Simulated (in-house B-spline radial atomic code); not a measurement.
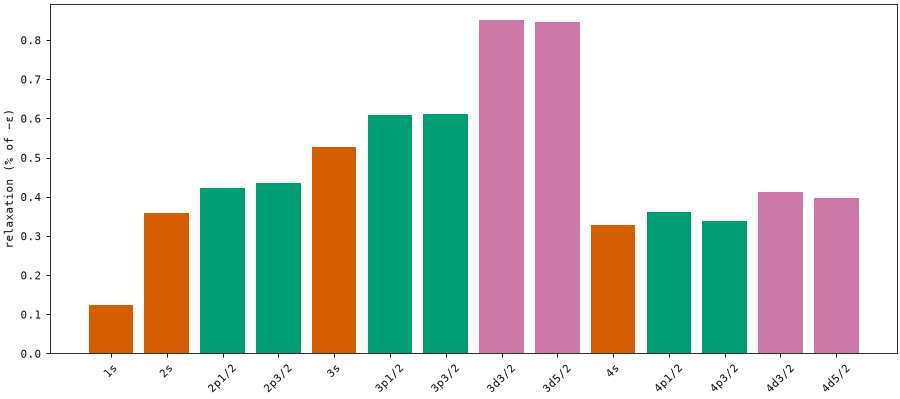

System: the Dy¹⁷⁺ ion, configuration [Kr] 4d10 4f3 (open shells shared over both j by 2j + 1). The calculation used an in-house B-spline radial code at this level: Dirac-Hartree-Fock, average of configuration, Fermi nucleus, basis-set limit. One electron is taken from each of the shells shown in turn, and the ion is relaxed; bars are coloured by l. The plot shows the relaxation energy, Koopmans' value −ε less the difference of self-consistent energies, as a share of −ε.

> Read the relaxation energies.

Among the shells shown the largest bar is that of 3d3/2. 1s: −ε = 54.52 keV, relaxed 54.45 keV, relaxation 67.9 eV (0.12 %); 2s: −ε = 9540 eV, relaxed 9506 eV, relaxation 34.2 eV (0.36 %); 2p1/2: −ε = 9071 eV, relaxed 9033 eV, relaxation 38.3 eV (0.42 %); 2p3/2: −ε = 8269 eV, relaxed 8233 eV, relaxation 36.0 eV (0.44 %); 3s: −ε = 2495 eV, relaxed 2482 eV, relaxation 13.2 eV (0.53 %); 3p1/2: −ε = 2291 eV, relaxed 2277 eV, relaxation 13.9 eV (0.61 %); 3p3/2: −ε = 2121 eV, relaxed 2108 eV, relaxation 13.0 eV (0.61 %); 3d3/2: −ε = 1775 eV, relaxed 1760 eV, relaxation 15.1 eV (0.85 %).

Time and hardware: 15 timed runs behind this took 0.87 to 1.1 s of wall time each (median 0.88 s), on one thread (processor not recorded).
